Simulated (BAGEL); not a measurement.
# H2Se (SMILES [SeH2]) at HF/6-31G(d) (density fitting with cc-pvqz-jkfit, spherical functions)

Aim: the vertical electron affinity of H2Se at HF/6-31G* (density fitting with cc-pvqz-jkfit, spherical functions), from 2 runs. 

The results are computed with BAGEL 1.2.2.

9 further runs of the same task are left out: 9 set aside as unsound or not needed.

**The experiment to reproduce.**

NIST CCCBDB quotes, for the gas: dipole moment 0.63 D.

How close the calculation comes is told below.

**1. The molecule**

H2Se: 3 atoms, total charge 0, spin state singlet. As SMILES, `[SeH2]`. The coordinates come from a PBE0-D4/def2-TZVP relaxation.

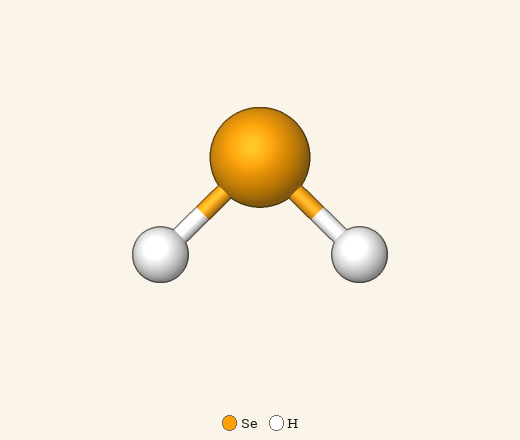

The structure, seen from a chosen angle (selenium orange, hydrogen white).

**2. A single-point energy at HF/6-31G(d) (density fitting with cc-pvqz-jkfit, spherical functions)**

job.json

```json
{ "bagel": [

{
  "title": "molecule",
  "basis": "6-31gs.json",
  "df_basis": "cc-pvqz-jkfit",
  "angstrom": true,
  "geometry": [
    { "atom": "Se", "xyz": [       0.560660,      -0.274700,       0.280190 ] },
    { "atom": "H", "xyz": [       0.045430,       1.091880,       0.143880 ] },
    { "atom": "H", "xyz": [      -0.606090,      -0.817190,      -0.424060 ] }
  ]
},

{ "title": "hf" },

{ "title": "print", "file": "orbitals.molden", "orbitals": true }

]}
```

The basis set 6-31G* is read from a file made from the Basis Set Exchange's data (not shown).

Launch:

```bash
$ BAGEL_NUM_THREADS=1 BAGEL job.json > job.out
```

The program printed:

```text
* using 1 threads per process

  ===============================================================
  ===============================================================

  *** Geometry ***

  { "atom" : "Se", "xyz" : [      1.059494,     -0.519108,      0.529482 ] },
  { "atom" : "H", "xyz" : [      0.085850,      2.063354,      0.271894 ] },
  { "atom" : "H", "xyz" : [     -1.145344,     -1.544265,     -0.801357 ] },

  Number of auxiliary basis functions:      320

  Since a DF basis is specified, we compute 2- and 3-index integrals:
    o Being stored without compression. Storage requirement is 0.003 GB

  Number of basis functions:       36
  Number of electrons      :       36

    * METHOD: MOLECULE                             0.08

  *** RHF ***

  === Nuclear Repulsion ===
    24.7844452109

      * DIIS with orbital gradients will be used.

  === RHF iteration (6-31gs.json) ===
      0      -2400.66895811          0.01149664           0.01
      1      -2400.68838749          0.00333461           0.01
      2      -2400.69000232          0.00143463           0.01
      3      -2400.69023259          0.00030045           0.01
      4      -2400.69024908          0.00004523           0.01
      5      -2400.69024973          0.00000562           0.01
      6      -2400.69024974          0.00000104           0.01
      7      -2400.69024974          0.00000013           0.01
      8      -2400.69024974          0.00000003           0.01
      9      -2400.69024974          0.00000000           0.01
    * SCF iteration converged.

    * Permanent dipole moment:
           (    0.322352,    -0.157935,     0.161094) a.u.

    * METHOD: HF                                   0.20

    * METHOD: PRINT                                0.00

  ===============================================================
```

It took 0.4 s on 1 thread of Arm Neoverse V1, shared host.

**3. The doublet anion, same level**

calc.json

```json
{ "bagel" : [

{
  "title" : "molecule",
  "basis" : "6-31gs.json",
  "df_basis" : "cc-pvqz-jkfit",
  "angstrom" : "true",
  "geometry" : [
    { "atom" : "Se", "xyz" : [    0.560660,   -0.274700,    0.280190 ] },
    { "atom" : "H", "xyz" : [    0.045430,    1.091880,    0.143880 ] },
    { "atom" : "H", "xyz" : [   -0.606090,   -0.817190,   -0.424060 ] }
  ]
},
{
  "title" : "uhf",
  "charge" : -1,
  "nopen" : 1
},
{
  "title" : "print",
  "file" : "orbitals.molden",
  "orbitals" : "true"
}

]}
```

The basis set 6-31G* is read from a file made from the Basis Set Exchange's data (not shown).

Launch:

```bash
$ BAGEL_NUM_THREADS=1 BAGEL calc.json > calc.out
```

The program printed:

```text
* using 1 threads per process

  ===============================================================
  ===============================================================

  *** Geometry ***

  { "atom" : "Se", "xyz" : [      1.059494,     -0.519108,      0.529482 ] },
  { "atom" : "H", "xyz" : [      0.085850,      2.063354,      0.271894 ] },
  { "atom" : "H", "xyz" : [     -1.145344,     -1.544265,     -0.801357 ] },

  Number of auxiliary basis functions:      320

  Since a DF basis is specified, we compute 2- and 3-index integrals:
    o Being stored without compression. Storage requirement is 0.003 GB

  Number of basis functions:       36
  Number of electrons      :       36

    * METHOD: MOLECULE                             0.08

  *** Open-shell HF ***

  === Nuclear Repulsion ===
    24.7844452109

      * DIIS with orbital gradients will be used.

  === UHF iteration (6-31gs.json) ===
      0      -2400.53155702          0.02120709           0.02
      1      -2400.56365665          0.01239096           0.02
      2      -2400.56726116          0.00685991           0.02
      3      -2400.56809334          0.00066046           0.02
      4      -2400.56820942          0.00019749           0.02
      5      -2400.56822510          0.00002191           0.02
      6      -2400.56822804          0.00001118           0.02
      7      -2400.56822863          0.00000793           0.02
      8      -2400.56822901          0.00000191           0.02
      9      -2400.56822902          0.00000041           0.02
     10      -2400.56822902          0.00000017           0.02
     11      -2400.56822902          0.00000009           0.02
     12      -2400.56822902          0.00000005           0.02
     13      -2400.56822902          0.00000001           0.02
    * SCF iteration converged.

    * S^2 (UHF) is 0.7623

    * Permanent dipole moment:
           (    0.217281,    -0.106448,     0.108586) a.u.

    * METHOD: UHF                                  0.40

    * METHOD: PRINT                                0.00

  ===============================================================
```

It took 0.61 s on 1 thread of Arm Neoverse V1, shared host.

**4. Summary of results**

At HF/6-31G* (density fitting with cc-pvqz-jkfit, spherical functions):

| quantity | value |
| --- | --- |
| singlet H2Se: total energy | -2400.69025 Eh |
| singlet H2Se: dipole moment | 1.00 D |
| singlet H2Se: HOMO energy | -9.72 eV |
| singlet H2Se: LUMO energy | 3.76 eV |
| singlet H2Se: HOMO–LUMO gap | 13.48 eV |
| doublet anion: total energy | -2400.56823 Eh |
| doublet anion: ⟨S²⟩ | 0.762 |
| vertical electron affinity (to the doublet anion) | -3.320 eV |

The anion lies 3.32 eV (320 kJ/mol) above the neutral: the electron isn't bound at this level, and such a value depends on the basis. Without diffuse functions anions come out too high. Hartree–Fock misses the correlation that binds many anions. At HF/6-31G*: The measured dipole moment is 0.63 D (NIST CCCBDB); the computed value is 0.37 D (59 %) too high.
